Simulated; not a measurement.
# vanadium_Ca in CaC2 (C2/m), charge −1

Wanted: the geometry of vanadium_Ca at charge −1 in CaC2 (C2/m), and the states that it brings. We take a cell of 108 host atoms with 1 Ca taken out and 1 V put in.

Main program and level: unnamed code; plane-wave PAW DFT, PBEsol; relaxation and single points of a defect supercell at fixed charge in a uniform background.

## Step 1: The starting structure

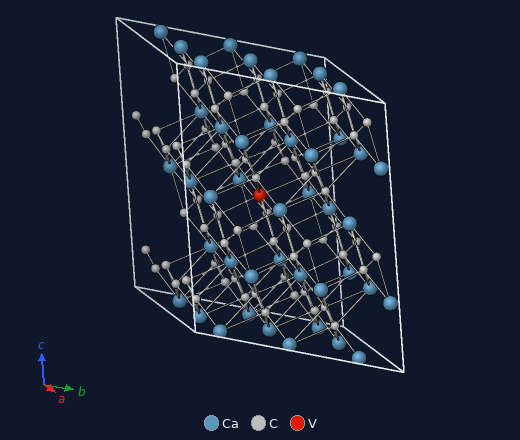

The cell as given, slightly off an axis (calcium blue, carbon light grey, vanadium red). Some periodic images of atoms are drawn too.

The cell holds 108 atoms: 35 Ca, 72 C and 1 V. Its edges and angles: a = 12.025 Å, b = 12.025 Å, c = 14.690 Å, α = 104.8°, β = 104.8°, γ = 56.2°. It derives from CaC2 (space group C2/m). Nearest the centre at fractional (0.266, 0.600, 0.377): V13 at 0.00 Å, C18 at 2.54 Å, C27 at 2.58 Å, C51 at 2.58 Å, C54 at 2.68 Å, C30 at 2.68 Å, C16 at 2.71 Å, C63 at 2.73 Å. The cell carries charge −1.

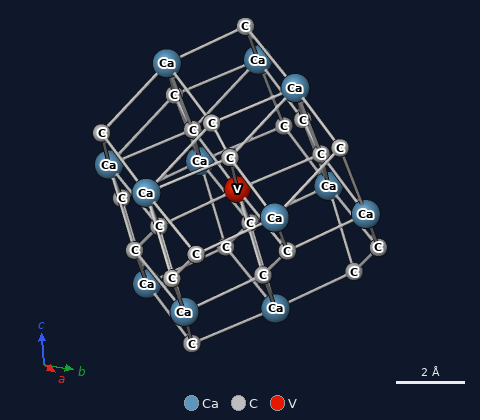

The atoms within 5 Å of the centre.

The host's dielectric constants go in as inputs: principal values (3.70, 4.21, 4.34) for the electrons alone, principal values (8.41, 9.15, 10.14) with the ions, from a response run on this crystal (DFPT, PBEsol) at that run's own cell.

The cell's shortest repeat is 11.3 Å.

## Step 2: Relaxing the atoms, PBEsol

Random displacements of about 0.08 Å break the site symmetry at the start, so that the relaxation can reach a distorted minimum if there is one. Forces are taken at the zone centre alone. The cell holds 1 electron more than the neutral one, with a uniform background that keeps it neutral on the whole.

qm1.relax_smeared/input.yaml

```yaml
crystal:
  lattice:
    - [10.60621264, -5.66648367, 0.0045934]
    - [10.60621264, 5.66648367, 0.0045934]
    - [-4.26982493, 0.0, 14.05625612]
  atoms:
    - { symbol: Ca, position: [0.26642918, 0.26642918, 0.37669103] }
    - { symbol: Ca, position: [0.06690415, 0.06690415, 0.12330897] }
    - { symbol: C, position: [0.02675167, 0.02675167, 0.28269189] }
    - { symbol: C, position: [0.30658166, 0.30658166, 0.21730811] }
[... 3 atom lines left out ...]
    - { symbol: Ca, position: [0.06690415, 0.06690415, 0.62330897] }
[... 4 atom lines left out ...]
    - { symbol: V, position: [0.26642918, 0.59976252, 0.37669103] }
    - { symbol: Ca, position: [0.06690415, 0.40023748, 0.12330897] }
    - { symbol: C, position: [0.02675167, 0.36008501, 0.28269189] }
    - { symbol: C, position: [0.30658166, 0.63991499, 0.21730811] }
    - { symbol: C, position: [0.15029167, 0.48362501, 0.02949136] }
    - { symbol: C, position: [0.18304166, 0.51637499, 0.47050864] }
[... 3 atom lines left out ...]
    - { symbol: C, position: [0.30658166, 0.63991499, 0.71730811] }
    - { symbol: C, position: [0.15029167, 0.48362501, 0.52949136] }
    - { symbol: C, position: [0.18304166, 0.51637499, 0.97050864] }
    - { symbol: Ca, position: [0.26642918, 0.93309585, 0.37669103] }
    - { symbol: Ca, position: [0.06690415, 0.73357082, 0.12330897] }
    - { symbol: C, position: [0.02675167, 0.69341834, 0.28269189] }
[... 1 atom line left out ...]
    - { symbol: C, position: [0.15029167, 0.81695834, 0.02949136] }
    - { symbol: C, position: [0.18304166, 0.84970833, 0.47050864] }
[... 1 atom line left out ...]
    - { symbol: Ca, position: [0.06690415, 0.73357082, 0.62330897] }
[... 2 atom lines left out ...]
    - { symbol: C, position: [0.15029167, 0.81695834, 0.52949136] }
[... 1 atom line left out ...]
    - { symbol: Ca, position: [0.59976252, 0.26642918, 0.37669103] }
[... 2 atom lines left out ...]
    - { symbol: C, position: [0.63991499, 0.30658166, 0.21730811] }
[... 1 atom line left out ...]
    - { symbol: C, position: [0.51637499, 0.18304166, 0.47050864] }
[... 4 atom lines left out ...]
    - { symbol: C, position: [0.48362501, 0.15029167, 0.52949136] }
[... 1 atom line left out ...]
    - { symbol: Ca, position: [0.59976252, 0.59976252, 0.37669103] }
    - { symbol: Ca, position: [0.40023748, 0.40023748, 0.12330897] }
    - { symbol: C, position: [0.36008501, 0.36008501, 0.28269189] }
[... 1 atom line left out ...]
    - { symbol: C, position: [0.48362501, 0.48362501, 0.02949136] }
    - { symbol: C, position: [0.51637499, 0.51637499, 0.47050864] }
[... 1 atom line left out ...]
    - { symbol: Ca, position: [0.40023748, 0.40023748, 0.62330897] }
[... 2 atom lines left out ...]
    - { symbol: C, position: [0.48362501, 0.48362501, 0.52949136] }
[... 2 atom lines left out ...]
    - { symbol: Ca, position: [0.40023748, 0.73357082, 0.12330897] }
    - { symbol: C, position: [0.36008501, 0.69341834, 0.28269189] }
[... 2 atom lines left out ...]
    - { symbol: C, position: [0.51637499, 0.84970833, 0.47050864] }
[... 1 atom line left out ...]
    - { symbol: Ca, position: [0.40023748, 0.73357082, 0.62330897] }
    - { symbol: C, position: [0.36008501, 0.69341834, 0.78269189] }
[... 1 atom line left out ...]
    - { symbol: C, position: [0.48362501, 0.81695834, 0.52949136] }
[... 13 atom lines left out ...]
    - { symbol: Ca, position: [0.93309585, 0.59976252, 0.37669103] }
[... 1 atom line left out ...]
    - { symbol: C, position: [0.69341834, 0.36008501, 0.28269189] }
    - { symbol: C, position: [0.97324833, 0.63991499, 0.21730811] }
[... 3 atom lines left out ...]
    - { symbol: Ca, position: [0.73357082, 0.40023748, 0.62330897] }
[... 4 atom lines left out ...]
    - { symbol: Ca, position: [0.93309585, 0.93309585, 0.37669103] }
[... 2 atom lines left out ...]
    - { symbol: C, position: [0.97324833, 0.97324833, 0.21730811] }
[... 1 atom line left out ...]
    - { symbol: C, position: [0.84970833, 0.84970833, 0.47050864] }
[... 4 atom lines left out ...]
    - { symbol: C, position: [0.81695834, 0.81695834, 0.52949136] }
    - { symbol: C, position: [0.84970833, 0.84970833, 0.97050864] }
  host:
    repeats: [3, 3, 2]
    atoms:
      - { symbol: Ca, position: [0.79928755, 0.79928755, 0.75338206] }
      - { symbol: Ca, position: [0.20071245, 0.20071245, 0.24661794] }
      - { symbol: C, position: [0.08025502, 0.08025502, 0.56538377] }
      - { symbol: C, position: [0.91974498, 0.91974498, 0.43461623] }
      - { symbol: C, position: [0.45087502, 0.45087502, 0.05898271] }
      - { symbol: C, position: [0.54912498, 0.54912498, 0.94101729] }
total_charge: -1
basis:
  ecutwfc: 420
  xc_grid: 2
hamiltonian:
  xc: pbesol
kpoints:
  mp_grid: { grid: [1, 1, 1] }
scf:
  occupations: { method: fermi_dirac, width: 0.01 }
  max_iter: 60
output:
  forces: true
  charged_corrections:
    epsilon: [[4.32, 0.0, -0.05], [0.0, 3.7, 0.0], [-0.05, 0.0, 4.23]]
    static_epsilon: [[8.89, 0.0, 0.78], [0.0, 9.15, 0.0], [0.78, 0.0, 9.66]]
    defect_position: [0.266429, 0.599763, 0.376691]
relax:
  f_tol: 0.01
  max_steps: 80
  random_displacement: { amplitude: 0.08, seed: 7 }
checkpoint:
  write: "../qm1.relax_smeared.run"
  compress: false
  write_wavefunctions: true
  write_every: 100000
```

The run is started by

```sh
> dft run input.yaml --threads 4 --pin off --max-ram 7536MiB --backend cpu --events-out ev --progress --plain --runs-dir out
```

Numbers of over 12 decimals in the logs are rounded to 6 here.

The program printed:

```text
[... repeated set-up lines and file paths are left out, and long positions are rounded to six places ...]
Engine: dft, x86_64-unknown-linux-gnu
Pseudopotentials: kind: paw
Pseudopotential: Ca, paw, valence charge 10, recommended cutoff 420 eV (normal), Ca.paw
Pseudopotential: C, paw, valence charge 4, recommended cutoff 420 eV (normal), C.paw
Pseudopotential: V, paw, valence charge 13, recommended cutoff 420 eV (normal), V.paw
Functional definition: PBEsol
  exchange = pbesol_x
  correlation = pbesol_c
Crystal: 108 atoms, lattice volume = 1689.782 Å³
Basis set: ecut = 420 eV, 32995 PW (Γ), exchange–correlation on 162×162×200 points (8 copies of the dense FFT grid, shifted against one another)
Bands: 434, of which v1, the nominal top of the filled ones, is band 326 counted from 1 (325 counted from 0)
Symmetry: 1 space group operations
k-points: 1
Non-local potential: Ca, projectors of the file, l = 0: 3, l = 1: 2, l = 2: 2
Non-local potential: C, projectors of the file, l = 0: 2, l = 1: 2, l = 2: 1
Non-local potential: V, projectors of the file, l = 0: 3, l = 1: 2, l = 2: 3, l = 3: 1
PAW form: soft (Blöchl's): semilocal exchange-correlation on the pseudo side does not see the compensation charge
PAW frozen core: Ca, regenerated for the run's functional, and the local potential with it (the file was generated under x = pbe(κ = 0.804, μ = 0.219515), c = pbe(β = 0.066725))
PAW frozen core: C, regenerated for the run's functional, and the local potential with it (the file was generated under x = pbe(κ = 0.804, μ = 0.219515), c = pbe(β = 0.066725))
PAW frozen core: V, regenerated for the run's functional, and the local potential with it (the file was generated under x = pbe(κ = 0.804, μ = 0.219515), c = pbe(β = 0.066725))
PAW one-centre angular grid: Ca, 110 points (default); XC on 64 Gauss nodes
PAW one-centre angular grid: C, 110 points (default); XC on 64 Gauss nodes
PAW one-centre angular grid: V, 590 points (default); XC on 64 Gauss nodes
Initial density: superposition of atomic densities (neutral atoms scaled as one to the charged cell's electrons: chi_scale 0, normalization atom), corrected by the library's trained network
Initial wavefunctions: pseudopotential atomic-orbital guess
Functional: x = pbesol(κ = 0.804, μ = 0.123457), c = pbesol(β = 0.046)
SCF iter   1: F=—  HF=-83399.255698 eV  |F-HF|=—  |Δ(HF+E_count)|=         —  Δρ=1.16e-2  dr2=1.79e0  ethr=1.77e-3  ⟨swp⟩=7.0  Hψ=1776  notcnv=0  defer=50
preconditioner: auto → Resta (q_TF=auto, 2.328 Å⁻¹)  ε∞=3.2  [insulator: Δε(μ)=0.336 eV  Ē_g=14.436 eV  σ=0.010 eV  W_gap=1.00  n_scr=362 (ndim 8)  ℏωp=21.6 eV  f_vac=0.000  D(μ)=0.00/eV (n_scr^D=0)  ε∞_Penn≈3.2]
SCF iter   2: F=—  HF=-83398.766318 eV  |F-HF|=—  |Δ(HF+E_count)|=   4.89e-1  Δρ=5.04e-3  dr2=5.18e-1  ethr=2.75e-4  ⟨swp⟩=2.0  Hψ=832  notcnv=0  defer=102
SCF iter   3: F=—  HF=-83398.764483 eV  |F-HF|=—  |Δ(HF+E_count)|=   1.83e-3  Δρ=1.48e-2  dr2=2.23e0  ethr=7.94e-5  ⟨swp⟩=2.0  Hψ=664  notcnv=0  defer=102  recentre
SCF iter   4: F=—  HF=-83398.796561 eV  |F-HF|=—  |Δ(HF+E_count)|=   3.21e-2  Δρ=6.68e-3  dr2=3.51e-1  ethr=7.94e-5  ⟨swp⟩=3.0  Hψ=667  notcnv=0  defer=102
SCF iter   5: F=—  HF=-83398.739167 eV  |F-HF|=—  |Δ(HF+E_count)|=   5.74e-2  Δρ=5.31e-3  dr2=3.01e-1  ethr=5.38e-5  ⟨swp⟩=2.0  Hψ=664  notcnv=0  defer=102
SCF iter   6: F=—  HF=-83398.722262 eV  |F-HF|=—  |Δ(HF+E_count)|=   1.69e-2  Δρ=4.48e-3  dr2=2.42e-1  ethr=4.62e-5  ⟨swp⟩=2.0  Hψ=340  notcnv=0  defer=102
SCF iter   7: F=—  HF=-83398.714155 eV  |F-HF|=—  |Δ(HF+E_count)|=   8.11e-3  Δρ=3.49e-3  dr2=1.50e-1  ethr=3.72e-5  ⟨swp⟩=2.0  Hψ=338  notcnv=0  defer=102
SCF iter   8: F=—  HF=-83398.711064 eV  |F-HF|=—  |Δ(HF+E_count)|=   3.09e-3  Δρ=2.65e-3  dr2=8.65e-2  ethr=2.29e-5  ⟨swp⟩=1.0  Hψ=332  notcnv=0  defer=102
SCF iter   9: F=—  HF=-83398.708416 eV  |F-HF|=—  |Δ(HF+E_count)|=   2.65e-3  Δρ=1.14e-3  dr2=1.05e-2  ethr=1.33e-5  ⟨swp⟩=2.0  Hψ=333  notcnv=0  defer=102
SCF iter  10: F=—  HF=-83398.708486 eV  |F-HF|=—  |Δ(HF+E_count)|=   7.06e-5  Δρ=1.26e-3  dr2=1.54e-2  ethr=1.61e-6  ⟨swp⟩=2.0  Hψ=335  notcnv=0  defer=102
SCF iter  11: F=—  HF=-83398.708034 eV  |F-HF|=—  |Δ(HF+E_count)|=   4.52e-4  Δρ=2.78e-4  dr2=1.03e-3  ethr=1.61e-6  ⟨swp⟩=1.0  Hψ=332  notcnv=0  defer=102
SCF iter  12: F=—  HF=-83398.711001 eV  |F-HF|=—  |Δ(HF+E_count)|=   2.97e-3  Δρ=5.64e-4  dr2=1.88e-3  ethr=1.58e-7  ⟨swp⟩=1.0  Hψ=434  notcnv=0  defer=102
SCF iter  13: F=—  HF=-83398.710946 eV  |F-HF|=—  |Δ(HF+E_count)|=   5.52e-5  Δρ=2.95e-4  dr2=1.02e-3  ethr=1.58e-7  ⟨swp⟩=2.0  Hψ=333  notcnv=0  defer=102
SCF iter  14: F=—  HF=-83398.710943 eV  |F-HF|=—  |Δ(HF+E_count)|=   3.42e-6  Δρ=2.67e-4  dr2=8.40e-4  ethr=1.57e-7  ⟨swp⟩=2.0  Hψ=659  notcnv=0  defer=102
SCF iter  15: F=—  HF=-83398.710925 eV  |F-HF|=—  |Δ(HF+E_count)|=   1.79e-5  Δρ=5.82e-5  dr2=3.89e-5  ethr=1.29e-7  ⟨swp⟩=1.0  Hψ=332  notcnv=0  defer=102
SCF iter  16: F=—  HF=-83398.710924 eV  |F-HF|=—  |Δ(HF+E_count)|=   5.00e-7  Δρ=3.66e-5  dr2=1.54e-5  ethr=5.97e-9  ⟨swp⟩=1.0  Hψ=332  notcnv=0  defer=102
SCF iter  17: F=—  HF=-83398.710924 eV  |F-HF|=—  |Δ(HF+E_count)|=   2.47e-7  Δρ=1.59e-5  dr2=2.96e-6  ethr=2.36e-9  ⟨swp⟩=1.0  Hψ=332  notcnv=0  defer=102
SCF iter  18: F=-83398.710924 eV  HF=-83398.710924 eV  |F-HF|=3.07e-7  |Δ(HF+E_count)|=   5.49e-8  Δρ=5.78e-6  dr2=3.77e-7  ethr=3.83e-10  ⟨swp⟩=2.0  Hψ=765  notcnv=0
SCF 1 converged in 18 iterations: F = -83398.710924 eV  dr2 = 3.77e-7
  greatest PAW one-centre occupation: 0.999 electrons in one spin orbital (limit 2), on the V atom at site 12 (counted from 0), in its partial waves of l = 0
relax step   1: F+E_penalty+E_count = -83398.71092380 eV  Δ(F+E_penalty+E_count) = +0.000e0 eV  max|allowed force component| = 1.134e1 eV/Å  Δτ_max = 0.0000 Å  (18 SCF iters, dr2 threshold 2.50e-6 eV, accepted)
[... the SCF cycles and remarks between the steps are left out from here to the last step ...]
relax step   2: F+E_penalty+E_count = -83408.84187384 eV  Δ(F+E_penalty+E_count) = -1.013e1 eV  max|allowed force component| = 2.155e0 eV/Å  Δτ_max = 0.1948 Å  (11 SCF iters, dr2 threshold 1.00e-4 eV, accepted)
relax step   3: F+E_penalty+E_count = -83410.34558219 eV  Δ(F+E_penalty+E_count) = -1.504e0 eV  max|allowed force component| = 9.013e-1 eV/Å  Δτ_max = 0.1948 Å  (9 SCF iters, dr2 threshold 1.00e-4 eV, accepted)
relax step   4: F+E_penalty+E_count = -83410.85075801 eV  Δ(F+E_penalty+E_count) = -5.052e-1 eV  max|allowed force component| = 1.041e0 eV/Å  Δτ_max = 0.1948 Å  (8 SCF iters, dr2 threshold 5.08e-5 eV, accepted)
relax step   5: F+E_penalty+E_count = -83411.03628011 eV  Δ(F+E_penalty+E_count) = -1.855e-1 eV  max|allowed force component| = 8.860e-1 eV/Å  Δτ_max = 0.1012 Å  (6 SCF iters, dr2 threshold 1.00e-4 eV, accepted)
relax step   6: F+E_penalty+E_count = -83411.12238301 eV  Δ(F+E_penalty+E_count) = -8.610e-2 eV  max|allowed force component| = 3.968e-1 eV/Å  Δτ_max = 0.1016 Å  (6 SCF iters, dr2 threshold 1.00e-4 eV, accepted)
relax step   7: F+E_penalty+E_count = -83411.12631074 eV  Δ(F+E_penalty+E_count) = -3.928e-3 eV  max|allowed force component| = 5.838e-1 eV/Å  Δτ_max = 0.1142 Å  (6 SCF iters, dr2 threshold 3.16e-5 eV, accepted)
relax step   8: F+E_penalty+E_count = -83411.15263020 eV  Δ(F+E_penalty+E_count) = -2.632e-2 eV  max|allowed force component| = 9.947e-2 eV/Å  Δτ_max = 0.0457 Å  (6 SCF iters, dr2 threshold 6.84e-5 eV, accepted)
relax step   9: F+E_penalty+E_count = -83411.15482002 eV  Δ(F+E_penalty+E_count) = -2.190e-3 eV  max|allowed force component| = 2.317e-2 eV/Å  Δτ_max = 0.0116 Å  (6 SCF iters, dr2 threshold 6.18e-7 eV, accepted)
relax step  10: F+E_penalty+E_count = -83411.15475549 eV  Δ(F+E_penalty+E_count) = +6.453e-5 eV  max|allowed force component| = 3.439e-2 eV/Å  Δτ_max = 0.0111 Å  (6 SCF iters, rejected (line search))
relax step  11: F+E_penalty+E_count = -83411.15482001 eV  Δ(F+E_penalty+E_count) = +5.952e-9 eV  max|allowed force component| = 2.320e-2 eV/Å  Δτ_max = 0.0000 Å  (6 SCF iters, accepted)
relax step  12: F+E_penalty+E_count = -83411.15476167 eV  Δ(F+E_penalty+E_count) = +5.834e-5 eV  max|allowed force component| = 3.441e-2 eV/Å  Δτ_max = 0.0111 Å  (6 SCF iters, rejected (line search))
relax step  13: F+E_penalty+E_count = -83411.15555081 eV  Δ(F+E_penalty+E_count) = -7.308e-4 eV  max|allowed force component| = 6.154e-3 eV/Å  Δτ_max = 0.0053 Å  (6 SCF iters, accepted)
relax step  14: F+E_penalty+E_count = -83411.15587857 eV  Δ(F+E_penalty+E_count) = -3.278e-4 eV  max|allowed force component| = 1.585e-2 eV/Å  Δτ_max = 0.0103 Å  (6 SCF iters, accepted)
SCF iter   1: F=—  HF=-83411.153199 eV  |F-HF|=—  |Δ(HF+E_count)|=         —  Δρ=1.86e-4  dr2=2.93e-4  ethr=4.45e-7  ⟨swp⟩=5.0  Hψ=897  notcnv=0  defer=103
SCF iter   2: F=—  HF=-83411.153155 eV  |F-HF|=—  |Δ(HF+E_count)|=   4.31e-5  Δρ=8.79e-5  dr2=6.16e-5  ethr=4.50e-8  ⟨swp⟩=2.0  Hψ=647  notcnv=0  defer=103
SCF iter   3: F=—  HF=-83411.155917 eV  |F-HF|=—  |Δ(HF+E_count)|=   2.76e-3  Δρ=1.03e-5  dr2=1.15e-6  ethr=9.44e-9  ⟨swp⟩=2.0  Hψ=621  notcnv=0  defer=103
SCF iter   4: F=—  HF=-83411.155917 eV  |F-HF|=—  |Δ(HF+E_count)|=   1.05e-8  Δρ=2.37e-6  dr2=1.15e-7  ethr=1.77e-10  ⟨swp⟩=2.0  Hψ=619  notcnv=0  defer=103
iter 5 did not close the SCF: its close was put off for the readings that it lacked (scf_convergence_deferred on its scf_iter line)
SCF iter   5: F=-83411.155917 eV  HF=-83411.155917 eV  |F-HF|=1.48e-9  |Δ(HF+E_count)|=   1.01e-8  Δρ=6.78e-7  dr2=8.04e-9  ethr=1.76e-11  ⟨swp⟩=2.0  Hψ=657  notcnv=0  defer=103
SCF iter   6: F=-83411.155917 eV  HF=-83411.155917 eV  |F-HF|=5.82e-11  |Δ(HF+E_count)|=   1.18e-9  Δρ=1.74e-7  dr2=6.15e-10  ethr=1.23e-12  ⟨swp⟩=1.0  Hψ=1059  notcnv=0
SCF 15 converged in 6 iterations: F = -83411.155917 eV  dr2 = 6.15e-10
relax step  15: F+E_penalty+E_count = -83411.15591665 eV  Δ(F+E_penalty+E_count) = -3.808e-5 eV  max|allowed force component| = 8.239e-3 eV/Å  Δτ_max = 0.0026 Å  (6 SCF iters, accepted)
NSCF: frozen V_eff on 1 k-points
the band table was solved once a step of the walk had ended and its energy, with any forces and stress, was formed, with the checks that follow a solve (1750 applications of the Hamiltonian). They found nothing against the state; [...]
SCF converged after 6 iterations
Free energy (F): -83411.155917 eV
Harris-Foulkes:  -83411.155917 eV  (|F-HF|=5.82e-11)
Internal energy: -83411.155917 eV  (E = F + TS)
E sigma→0 (E₀):  -83411.155917 eV
Fermi energy:    6.535138 eV
--- Per-component energies (eV) ---
  E_band       = -5480.301953
  E_kinetic    = 16282.458446
  E_local      = -35677.638215  (includes V_loc(G=0)·N_el)
  E_nonlocal   = 4237.139648
  E_hartree    = 11455.385038
  E_xc         = -8260.800462
  E_vxc        = -10317.945171  (∫ρ·V_xc dr)
  E_paw        = -37209.836577  (= ΣΔE_a)
  E_vpaw       = -2915.086943  (= ΣTr[D̂ρ^β])
  E_aug_tail   = 0.000546  (compensation charges beyond the density's cutoff)
  E_ewald      = -34243.691058
  E_core_change = 5.826717  (= ΣΔE_core)
  E_smearing   = -0.000000  (= −TS)
  E_closure    = 0.000000  (closes the sum)
  E_deformation_potential = -14.407132  (in the stress; not in F)
  Σ components = -83411.155917   (vs F -83411.155917, Δ=0.00e0)
--- Forces (eV/Å), atoms counted from 1 ---
  atom   1  Ca    -0.00001103     0.00004161     0.00176563
  atom   2  Ca    -0.00032875    -0.00244670     0.00141410
  [... 10 atoms left out ...]
  atom  13  V      0.00306441    -0.00094988     0.00481302
  [... 2 atoms left out ...]
  atom  16  C      0.00085635    -0.00002955     0.00053254
  [... 1 atom left out ...]
  atom  18  C      0.00823866     0.00021608    -0.00308086
  [... 8 atoms left out ...]
  atom  27  C     -0.00341258     0.00239284    -0.00368469
  [... 2 atoms left out ...]
  atom  30  C     -0.00061717    -0.00176407    -0.00372798
  [... 4 atoms left out ...]
  atom  35  C     -0.00182718    -0.00068591     0.00121518
  [... 15 atoms left out ...]
  atom  51  C     -0.00317189    -0.00225485    -0.00290557
  [... 2 atoms left out ...]
  atom  54  C     -0.00022878     0.00207917    -0.00395726
  [... 4 atoms left out ...]
  atom  59  C     -0.00204622     0.00106579     0.00156118
  [... 3 atoms left out ...]
  atom  63  C     -0.00055647    -0.00015829    -0.00117472
  [... 45 atoms left out ...]
  max |Σ_I F_I| component: 5.48e-6 eV/Å
--- Charged-cell corrections in eV (Makov–Payne, q = -1.000 e, ε = [[8.890, 0.000, 0.780], [0.000, 9.150, 0.000], [0.780, 0.000, 9.660]]) ---
  F (periodic)     = -83411.155917  (uncorrected; the corrections below are reported, never added to it)
  E_corr1          = +0.184992  (monopole, q²α_M/2ε̄L, of the cell on which ε is isotropic)
  F Makov-Payne    = -83410.970924  (F + E_corr1; no measured alignment; for a localised charge, not one spread in a band: unchecked)
  no potential alignment in this run, which stands beside a crystal: run the host's input off dft write-host-input, and read the two finished runs by dft place-levels (neither reads a slab, a wire or a sheet, whose cell leaves a vacuum)
--- Band table (eV) ---
  k-point 0: bands = ["-57.6981", "-34.0860", "-33.8178", "-33.8152", [... 426 left out ...] "11.2400", "11.2646", "11.2939", "11.3008"]
--- Relaxed structure (15 steps of the walk, 13 accepted, 0 SCFs on fresh bases) ---
  F+E_penalty+E_count = -83411.15591665 eV   max|allowed force component| = 8.239e-3 eV/Å
  atoms:
    - { symbol: Ca, position: [0.264856, 0.274761, 0.385756] }
    - { symbol: Ca, position: [0.070146, 0.069617, 0.124761] }
    [... 10 atoms left out ...]
    - { symbol: V, position: [0.262297, 0.595121, 0.403935] }
    [... 2 atoms left out ...]
    - { symbol: C, position: [0.306461, 0.639277, 0.214100] }
    [... 1 atom left out ...]
    - { symbol: C, position: [0.197703, 0.530480, 0.475821] }
    [... 8 atoms left out ...]
    - { symbol: C, position: [0.087212, 0.645664, 0.301712] }
    [... 2 atoms left out ...]
    - { symbol: C, position: [0.192380, 0.813883, 0.451702] }
    [... 4 atoms left out ...]
    - { symbol: C, position: [0.153756, 0.789868, 0.514416] }
    [... 15 atoms left out ...]
    - { symbol: C, position: [0.312853, 0.420021, 0.301710] }
    [... 2 atoms left out ...]
    - { symbol: C, position: [0.481092, 0.525156, 0.451699] }
    [... 4 atoms left out ...]
    - { symbol: C, position: [0.457085, 0.486532, 0.514415] }
    [... 3 atoms left out ...]
    - { symbol: C, position: [0.361231, 0.694044, 0.276870] }
    [... 45 atoms left out ...]
```

The job ended after 2.4 min (4 threads of AMD EPYC 9R14 (Zen 4), shared host; peak memory 2.5 GiB).

[end of part 1 of 2]

[Logs are printed without paths, hosts, clocks, repeated set-up lines and the standing remarks that a program may print on its own settings, such as how far it seeks lower states.]

[Hosts, paths, dates, database ids (printed as entryN), source tags and the programs' standing remarks are cut or masked in the printed files.]

[A defect's name tells the site on which it was built; relaxed atoms can leave that site.]

[For some hosts the program warned that the k-mesh of the response run may be too coarse for force constants and the static dielectric constant; such warnings are not shown here.]
